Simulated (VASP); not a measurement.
# HfO2: formation energy of Mg on the O site, part 9 of 11

Wanted: what Mg on the O site costs in HfO2 and how the lattice relaxes round it. The start is a cell from a database of measured crystal structures.

VASP 6.6.1, plane waves and PAW; the level of theory is named at each step.

So far. Step 7 (Reference Hf): The run ended after 3 ionic steps, 0.002 eV below its first step, once forces and stress met EDIFFG = -0.02. Step 7 (Reference Hf): Energy at zero smearing: -19.91817 eV.

**11. Going on with the relaxation, charge 1 (continued)**

Level of this step: PBE, spin-polarised, with small moments to start from; plane waves and PAW (Hf, Mg, O) (VASP).

Relaxation path (22 of 44):

```
step  energy less that of the first step (eV)  largest force (eV/Å)
   1                                   0.0000                1.2331
   3                                  -0.2898                1.7573
   5                                  -0.4670                1.3363
   7                                  -0.4018                3.6505
   9                                  -0.9973                1.2445
  11                                  -1.1689                1.1780
  13                                  -1.3602                1.1195
  15                                  -1.5330                0.7736
  17                                  -1.6411                0.7253
  19                                  -1.6978                0.3840
  21                                  -1.7402                0.4275
  24                                  -1.8046                0.4274
  26                                  -1.8455                0.3120
  28                                  -1.8751                0.2338
  30                                  -1.8902                0.2045
  32                                  -1.8976                0.2315
  34                                  -1.9009                0.1692
  36                                  -1.9030                0.0575
  38                                  -1.9039                0.0582
  40                                  -1.9044                0.0377
  42                                  -1.9046                0.0564
  44                                  -1.9048                0.0233
```

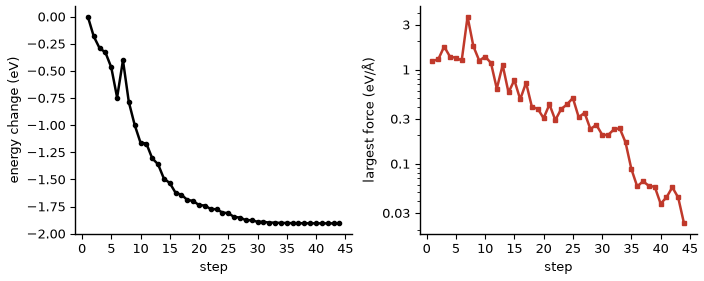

Energy and largest force along the relaxation.

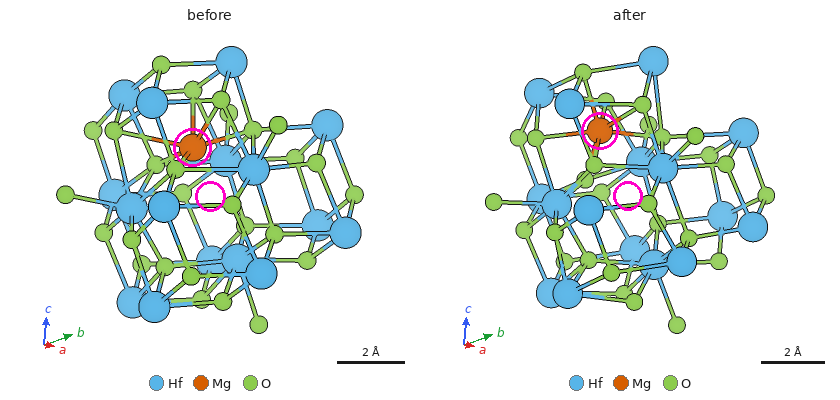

Before and after: the atoms that start within 5 Å of the centre. Mg9, which moves most, is ringed if it is among them. A ring with no atom in it marks the empty centre.

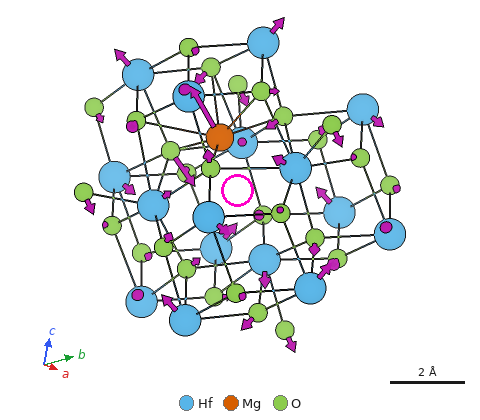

Displacements in the relaxation near the centre, exaggerated; the longest in the cell stands for 0.71 Å. A ring marks the centre wherever it is empty.

The atoms that moved most (Å):

| atom | dx | dy | dz | length |
| --- | --- | --- | --- | --- |
| Mg9 | 0.323 | 0.305 | -0.549 | 0.706 |
| O18 | -0.202 | -0.229 | 0.433 | 0.530 |
| O12 | -0.098 | -0.337 | -0.144 | 0.380 |
| Hf1 | 0.086 | 0.087 | -0.310 | 0.334 |
| Hf3 | 0.298 | 0.055 | 0.063 | 0.309 |
| Hf7 | -0.207 | -0.176 | 0.082 | 0.284 |
| Hf5 | 0.031 | 0.269 | 0.012 | 0.271 |
| O14 | -0.246 | -0.071 | -0.084 | 0.269 |

The relaxed structure:

```xyz
24
Lattice="0.0000 5.0648 5.0648 5.0648 0.0000 5.0648 5.0648 5.0648 0.0000" Properties=species:S:1:pos:R:3 pbc="T T T"
Hf    5.0981    5.1086   -0.2903
Hf    2.4516    2.4993    0.2651
Hf    7.8114    5.0939    2.6758
Hf    5.0953    7.3553    7.5965
Hf    5.0566    7.7840    2.6605
Hf    7.3854    5.0819    7.6157
Hf    2.4493    2.4593    5.1809
Hf    5.0278    5.0343    5.1633
Mg    5.0439    5.0195    2.3633
O     6.3491    6.2016    3.9641
O     6.2623    3.7775    6.2585
O     8.7867    5.9783    6.1658
O     3.7146    6.2439    6.2340
O     6.0551    8.8448    6.1974
O     6.4642    6.4104    9.0158
O     8.7189    8.7805    9.1878
O     1.1984    1.2755    1.4854
O     3.5846    3.5632    1.9545
O     3.7311    1.4920    3.8202
O     5.9686    3.8087    3.6808
O     1.4157    3.6761    3.7995
O     3.9138    6.1101    3.6075
O     3.6352    3.5969    6.4949
O     6.3228    6.3282    6.3801
```

This step gave:

| Item | Value |
| --- | --- |
| electronic steps | 294 |
| electrons | 123 |
| free energy (TOTEN) | -237.5024 eV |
| Fermi energy | 8.138 eV |
| moment of the cell, from the last line of the log | 1 μB |

Spin moment in the PAW sphere by atom:

```csv
atom,spin moment in the PAW sphere (μB)
Hf1,0.010
Hf2,0.013
Hf3,0.038
Hf4,0.016
Hf5,0.057
Hf6,0.056
Hf7,0.132
Hf8,0.227
Mg9,0.001
O10,-0.001
O11,0.000
O12,0.000
O13,0.000
O14,0.001
O15,0.002
O16,0.004
O17,0.001
O18,0.011
O19,0.005
O20,0.010
O21,0.010
O22,0.017
O23,0.018
O24,0.018
```

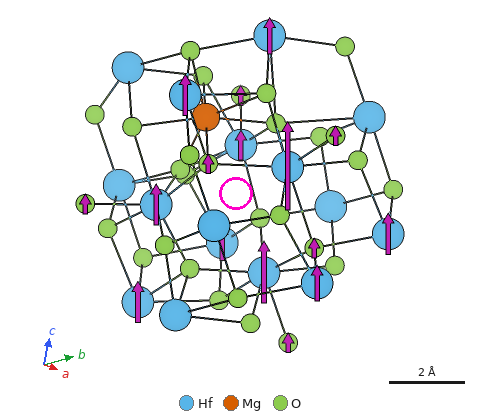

Spin moment in the PAW sphere as arrows, the longest 0.227 μB. Up and down stand for the sign. Atoms within 5 Å of the centre. A ring marks the centre wherever it is empty. Arrows give size and sign along the axis of quantisation, drawn up and down the page. Each arrow also spans its atom, so small moments look longer than they are.

The run ended after 44 ionic steps, 1.905 eV below its first step, once the forces on the free atoms met EDIFFG = -0.03.

Mg left its start by 2.26 Å, and its nearest neighbours now lie at 2.00, 2.00 and 2.01 Å.

**12. The defect cell, charge -1, spin collinear**

This cell carries charge -1, set by NELECT and balanced by a uniform background.

File INCAR:

```
SYSTEM = Hf8MgO15
PREC = Normal
ENCUT = 400
EDIFF = 1E-05
NELM = 120
ISMEAR = 0
SIGMA = 0.05
LREAL = Auto
ALGO = Fast
GGA = PE
NELECT = 125
NBANDS = 98
ISPIN = 2
MAGMOM = 0 0 0 0.6 0 0.6 0.6 0 0.6 0 0 0 0 0 0 0 0 0 0 0 0 0 0 0
LMAXMIX = 4
LORBIT = 11
LWAVE = True
LCHARG = .FALSE.
NCORE = 4
IBRION = 2
NSW = 50
ISIF = 2
EDIFFG = -0.03
POTIM = 0.4
MAXMIX = 40
ISYM = 0
```

File POSCAR:

```
Hf8MgO15
1.0
    0.0000000000      5.0647615616      5.0647615616
    5.0647615616      0.0000000000      5.0647615616
    5.0647615616      5.0647615616      0.0000000000
Hf Mg O
8 1 15
Direct
    0.0000000000      0.0000000000      0.0000000000
    0.0000000000      0.0000000000      0.5000000000
    0.0000000000      0.5000000000      0.0000000000
    0.0008322300      0.5024061100      0.4993361200
    0.5000000000      0.0000000000      0.0000000000
    0.4974779200      0.0007897700      0.5027573600
    0.5015781300      0.4984700900      0.9968984400
    0.5076303400      0.4983327700      0.5000347600
    0.3769173000      0.3720474800      0.3618935500
    0.3750000000      0.3750000000      0.8750000000
    0.3750000000      0.8750000000      0.3750000000
    0.3750000000      0.8750000000      0.8750000000
    0.8750000000      0.3750000000      0.3750000000
    0.8750000000      0.3750000000      0.8750000000
    0.8750000000      0.8750000000      0.3750000000
    0.8750000000      0.8750000000      0.8750000000
    0.1250000000      0.1250000000      0.1250000000
    0.1281051100      0.1189247200      0.6262286700
    0.1219303200      0.6334863300      0.1217211900
    0.1204314200      0.6277092700      0.6221718900
    0.6227387900      0.1214434300      0.1288770300
    0.6274883900      0.1197469200      0.6236938000
    0.6216688300      0.6185649500      0.1328300200
    0.6250000000      0.6250000000      0.6250000000
```

File KPOINTS:

```
Automatic mesh
0
Gamma
2 2 2
0 0 0
```

The projector-augmented-wave data sets are Hf, Mg and O (PBE family, release 64).

Started as:

```sh
$ mpirun -np 4 vasp_std
```

What it wrote:

```text
[... set-up lines as in an earlier step ...]
 entering main loop
       N       E                     dE             d eps       ncg     rms          rms(c)
DAV:   1     0.539845135581E+03    0.53985E+03   -0.53887E+04  3136   0.964E+02
DAV:   2    -0.207875388743E+03   -0.74772E+03   -0.71277E+03  4000   0.246E+02
DAV:   3    -0.253093916523E+03   -0.45219E+02   -0.44738E+02  3968   0.611E+01
DAV:   4    -0.253612175408E+03   -0.51826E+00   -0.51639E+00  3976   0.665E+00
DAV:   5    -0.253622320428E+03   -0.10145E-01   -0.10135E-01  3976   0.776E-01BRMIX: very serious problems
 the old and the new charge density differ
 old charge density:   124.00000 new  124.99999
    0.667E+01
RMM:   6    -0.213261140842E+03    0.40361E+02   -0.14128E+02  3138   0.296E+01    0.341E+01
RMM:   7    -0.212765696949E+03    0.49544E+00   -0.13751E+01  3181   0.793E+00    0.151E+01
RMM:   8    -0.212439705616E+03    0.32599E+00   -0.26948E+00  3154   0.423E+00    0.299E+00
RMM:   9    -0.212488598529E+03   -0.48893E-01   -0.67227E-01  3391   0.163E+00    0.109E+00
[...]
RMM:  13    -0.212492117001E+03   -0.21649E-03   -0.11947E-03  3240   0.703E-02    0.557E-02
RMM:  14    -0.212492142242E+03   -0.25241E-04   -0.28894E-04  3009   0.331E-02    0.305E-02
RMM:  15    -0.212492142359E+03   -0.11669E-06   -0.74597E-05  2609   0.152E-02
   1 F= -.21249214E+03 E0= -.21249214E+03  d E =-.212492E+03  mag=     2.9999
[... from here on, the cycles between the ionic steps are left out ...]
   2 F= -.21411521E+03 E0= -.21410970E+03  d E =-.162307E+01  mag=     2.9363
   5 F= -.21442987E+03 E0= -.21442306E+03  d E =-.861554E-01  mag=     1.6065
   9 F= -.21450910E+03 E0= -.21450140E+03  d E =-.765842E-01  mag=    -0.7871
  13 F= -.21465457E+03 E0= -.21464866E+03  d E =-.222055E+00  mag=    -0.0044
  17 F= -.21468415E+03 E0= -.21467947E+03  d E =-.295863E-01  mag=    -0.0009
  21 F= -.21474898E+03 E0= -.21474365E+03  d E =-.325325E-01  mag=    -0.0583
  25 F= -.21558624E+03 E0= -.21558591E+03  d E =-.869796E+00  mag=    -0.9900
  29 F= -.21726206E+03 E0= -.21726206E+03  d E =-.788467E+00  mag=    -1.0013
  33 F= -.21756166E+03 E0= -.21756163E+03  d E =-.968730E-01  mag=    -0.9995
  37 F= -.21782092E+03 E0= -.21782068E+03  d E =-.772224E-01  mag=    -0.9944
  41 F= -.21802458E+03 E0= -.21802439E+03  d E =-.165293E+00  mag=    -0.9958
  45 F= -.21853120E+03 E0= -.21853116E+03  d E =-.309958E+00  mag=    -0.9992
  49 F= -.21912576E+03 E0= -.21912575E+03  d E =-.237639E+00  mag=    -0.9998
  50 F= -.21934069E+03 E0= -.21934068E+03  d E =-.214930E+00  mag=    -0.9998
 trial-energy change:   -0.214930  1 .order   -0.214290   -0.265358   -0.163222
 step:   1.6965(harm=  1.7898)  dis= 0.08728  next Energy=  -219.462061 (dE=-0.336E+00)
 writing wavefunctions
```

The job ended after 39 min (4 MPI ranks of AMD EPYC 7R43, shared host; peak memory 0.6 GiB).

From OUTCAR (step 12):

```text
 ion  position               nearest neighbor table
   1  0.000  0.000  0.000-  19 2.14  18 2.19  15 2.19  12 2.19  14 2.19  16 2.19  17 2.19  21 2.21
                             6 3.56   7 3.57   4 3.57   2 3.58   5 3.58   3 3.58   2 3.58   3 3.58
   2  0.000  0.000  0.500-  20 2.18  22 2.18  18 2.18  17 2.19  11 2.19  13 2.19  16 2.19  15 2.19
                             8 3.55   4 3.56   6 3.58   1 3.58   1 3.58   3 3.58   5 3.58   3 3.58
   3  0.000  0.500  0.000-  10 2.19  13 2.19  16 2.19  17 2.19  14 2.19  19 2.21  20 2.21  23 2.21
                             8 3.55   4 3.57   7 3.58   2 3.58   1 3.58   1 3.58   2 3.58   5 3.58
   4  0.001  0.502  0.499-  20 2.15  15 2.18  14 2.20  24 2.20   9 2.20  13 2.21  19 2.21  18 2.24
                             8 3.54   2 3.56   7 3.57   1 3.57   3 3.57   6 3.58   6 3.59   3 3.59
   5  0.500  0.000  0.000-  21 2.18  11 2.19  16 2.19  17 2.19  10 2.19  12 2.19  22 2.20  23 2.23
                             7 3.56   6 3.57   8 3.58   1 3.58   2 3.58   3 3.58   1 3.58   2 3.58
   6  0.497  0.001  0.503-  18 2.16  22 2.16   9 2.17  12 2.18  21 2.19  24 2.20  11 2.20  15 2.21
                             1 3.56   5 3.57   7 3.57   8 3.57   4 3.58   2 3.58   2 3.59   4 3.59
   7  0.502  0.498  0.997-   9 2.14  24 2.18  10 2.18  14 2.18  23 2.20  12 2.20  21 2.21  19 2.22
                             8 3.54   5 3.56   6 3.57   4 3.57   1 3.57   3 3.58   3 3.59   1 3.59
   8  0.508  0.498  0.500-  13 2.15  23 2.15  24 2.16  10 2.19  11 2.20  22 2.21  20 2.26   9 2.31
[...]
23  0.622  0.619  0.133-   8 2.15   7 2.20   3 2.21   5 2.23   9 2.49
  24  0.625  0.625  0.625-   8 2.16   7 2.18   6 2.20   4 2.20

 spin component 1
 k-point     1 :       0.0000    0.0000    0.0000
  band No.  band energies     occupation
    ...
     58       3.6932      1.00000
     59       3.7532      1.00000
     60       4.2226      1.00000
     61       5.8387      1.00000
     62       7.4681      1.00000
     63       8.4863      0.00000
     64       8.7956      0.00000
     65       8.8280      0.00000
     66       8.9001      0.00000
     67       9.2014      0.00000
    ...

 k-point     2 :       0.5000    0.0000    0.0000
  band No.  band energies     occupation
    ...
     58       3.5527      1.00000
     59       3.8051      1.00000
     60       4.0213      1.00000
     61       6.5251      1.00000
     62       7.1009      1.00000
     63       8.3601      0.00000
     64       8.7540      0.00000
     65       8.9906      0.00000
     66       9.1097      0.00000
     67       9.2805      0.00000
    ...

  Total       37.4289401     30.4709246     39.9840397      2.1715373     -6.1651588     -7.3896551
  in kB      230.7868727    187.8837437    246.5416190     13.3897006    -38.0143739    -45.5646186
  external PRESSURE =     221.7374118 kB  Pullay stress =       0.0000000 kB

 POSITION                                       TOTAL-FORCE (eV/Angst)
 -----------------------------------------------------------------------------------
      0.02929      5.04058      5.01344         0.165674      0.022993      0.173987
      2.46869      2.42601      0.16618         0.206115      0.033887     -0.148612
      7.54288      5.09288      2.56414         0.324103     -0.209100     -0.516568
      5.46368      7.53182      7.68678        -0.350662     -0.103714      0.190702
      5.16989      7.59011      2.68101        -0.031379     -0.092003     -0.084262
      7.64822      5.45583      7.48323        -0.031773     -0.135261     -0.362855
      7.50842      7.35549      5.52155        -0.059009      0.063166      0.100739
      5.07748      4.93635      4.86640         0.235564      0.220118     -0.193676
      2.96734      2.97796      3.03663        -0.436938      0.094091      0.253621
      6.45205      6.32894      3.79713         0.080101     -0.228105     -0.509753
      6.34651      3.71262      6.54862         0.324340     -0.075917      0.061637
      9.16664      6.40402      6.49941        -0.184893     -0.019057     -0.161837
      3.58808      6.72043      6.83066        -0.002540     -0.265894     -0.500777
      6.29273      8.92004      6.47313        -0.410712      0.048230     -0.135938
[...]
-----------------------------------------------------------------------------------
    total drift:                                0.190755      0.072763      0.064199

  FREE ENERGIE OF THE ION-ELECTRON SYSTEM (eV)
  ---------------------------------------------------
  free  energy   TOTEN  =      -219.3406887928 eV

  energy  without entropy=     -219.3406668608  energy(sigma->0) =     -219.34067783

 magnetization (x)
# of ion       s       p       d       tot
------------------------------------------
    1       -0.000  -0.000  -0.011  -0.012
    2       -0.001  -0.001  -0.010  -0.012
    3       -0.001  -0.000  -0.015  -0.017
    4        0.000  -0.001  -0.031  -0.032
    5       -0.003  -0.002  -0.029  -0.034
    6       -0.027  -0.011  -0.379  -0.417
    7       -0.012  -0.019  -0.279  -0.309
    8       -0.001  -0.001  -0.023  -0.024
    9        0.000  -0.001  -0.002  -0.002
   10       -0.000  -0.002   0.000  -0.002
   11       -0.000  -0.002   0.000  -0.002
   12       -0.000  -0.015   0.000  -0.015
   13       -0.000  -0.000   0.000  -0.000
[...]
--------------------------------------------------
tot         -0.047  -0.092  -0.779  -0.918

[... 4 parts as in an earlier step ...]

[... 16 further parts left out ...]
[key lines of the parts left out:]
E-fermi :   8.1423
```

Step by step (22 of 50):

| step | energy less that of the first step (eV) | largest force (eV/Å) |
| --- | --- | --- |
| 1 | 0.0000 | 6.7248 |
| 3 | -1.8494 | 0.9841 |
| 6 | -1.9403 | 0.3248 |
| 8 | -1.9586 | 0.3617 |
| 10 | -2.1204 | 1.9682 |
| 13 | -2.1624 | 2.6946 |
| 15 | -2.1683 | 2.7393 |
| 17 | -2.1920 | 2.9462 |
| 20 | -2.2243 | 3.4570 |
| 22 | -2.3532 | 3.5422 |
| 24 | -2.8510 | 3.6852 |
| 27 | -3.9815 | 3.6278 |
| 29 | -4.7699 | 1.4957 |
| 31 | -4.8842 | 1.0315 |
| 34 | -5.1334 | 0.9632 |
| 36 | -5.2516 | 0.8219 |
| 38 | -5.3671 | 0.7543 |
| 41 | -5.5324 | 0.8569 |
| 43 | -5.7291 | 0.9157 |
| 45 | -6.0391 | 1.8404 |
| 48 | -6.6200 | 1.6524 |
| 50 | -6.8485 | 1.5190 |

The atoms that moved most (Å):

```csv
atom,dx,dy,dz,length
Mg9,-0.750,-0.764,-0.757,1.311
O16,0.325,0.355,-0.627,0.791
O23,-0.144,0.086,-0.698,0.718
O13,-0.210,0.389,0.500,0.668
O18,-0.144,0.151,-0.496,0.538
Hf7,-0.065,-0.234,0.457,0.517
O24,-0.423,-0.176,-0.071,0.464
Hf6,0.033,0.390,-0.105,0.405
```

The relaxed structure:

```xyz
24
Lattice="0.0000 5.0648 5.0648 5.0648 0.0000 5.0648 5.0648 5.0648 0.0000" Properties=species:S:1:pos:R:3 pbc="T T T"
Hf    0.0293   -0.0242   -0.0513
Hf    2.4687    2.4260    0.1662
Hf    2.4781    0.0281    2.5641
Hf    5.4637    2.4671    2.6220
Hf    0.1051    2.5253    2.6810
Hf    2.5835    5.4558    2.4185
Hf    7.5084    7.3555    5.5216
Hf    5.0775    4.9364    4.8664
Mg    2.9673    2.9780    3.0366
O     6.4520    6.3289    3.7971
O     6.3465    3.7126    6.5486
O     9.1666    6.4040    6.4994
O     3.5881    6.7204    6.8307
O     6.2927    8.9200    6.4731
O     6.3933    6.2446    8.9475
O     9.1884    9.2188    8.2364
O     1.3073    1.1739    1.2512
O     3.6302    3.9720    0.7555
O     3.8557    1.4702    4.1160
O     6.4846    3.7561    3.9812
O     1.3986    3.6786    4.0326
O     3.8955    6.5161    4.1006
O     3.6614    3.9070    5.5834
O     5.9079    6.1545    6.2596
```

The run used up its steps with a largest force of 1.52 eV/Å at its last finished step, so it is continued.

(Continued in part 10 of 11.)

[Lines on the potential files, build, host, timing and source positions are cut from VASP's logs without a mark.]

[Logs are printed without paths, hosts, clocks, repeated set-up lines and the standing remarks that a program may print on its own settings, such as how far it seeks lower states.]

[Hosts, paths, dates, database ids (printed as entryN), source tags and the programs' standing remarks are cut or masked in the printed files.]

[Runs that stopped without an error message from VASP are left out.]

[In band tables of VASP the shares of atoms and orbitals are scaled to a sum of 1 inside the atoms' spheres.]
